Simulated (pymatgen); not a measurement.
# CoNi₂S₄ seen with X-rays and with neutrons

CoNi₂S₄ in the cubic space group Fd3̄m; a = 9.387 Å (computed by DFT). The two patterns below are simulations from the same structure, for Ag Kα radiation (0.5609 Å) and neutrons of 1.909 Å (without magnetic scattering). The axis Q = 4π sin θ/λ doesn’t depend on the wavelength, so lines of the same planes stand at the same place.

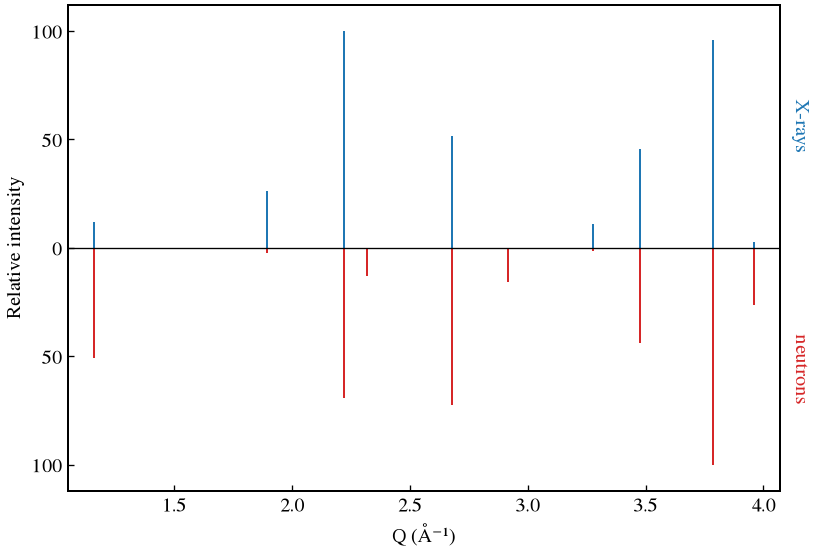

In the range that both cover, (311) (d = 2.830 Å) is the strongest line with X-rays and (440) (d = 1.659 Å) with neutrons. (111) goes from 12 % with X-rays to 51 % with neutrons. (311) goes from 100 % with X-rays to 69 % with neutrons. X-rays scatter from electrons, so Ni with 28 of them outweighs S with 16, and the atoms' scattering falls off towards high Q. Neutrons scatter from nuclei, without such a fall-off, and with scattering lengths that have nothing to do with the number of electrons: 10.3 fm for Ni, 2.5 fm for Co and 2.8 fm for S. The X-ray pattern was computed with the atoms at rest, the neutron pattern with B factors of 0.9 to 1.2 Å². Both patterns are scaled to their strongest line in the range shown; lines under about 0.5 % are missing. The structure is taken as given: this run doesn't tell whether it is the form that the compound takes at room conditions.

Measured cost of the runs behind these results (pymatgen, CoNi2S4), all on 1 thread of Arm Neoverse V2, shared host:

| run | wall time |
| --- | --- |
| X-ray powder pattern | 1.3 s |
| neutron powder pattern | 1.6 s |
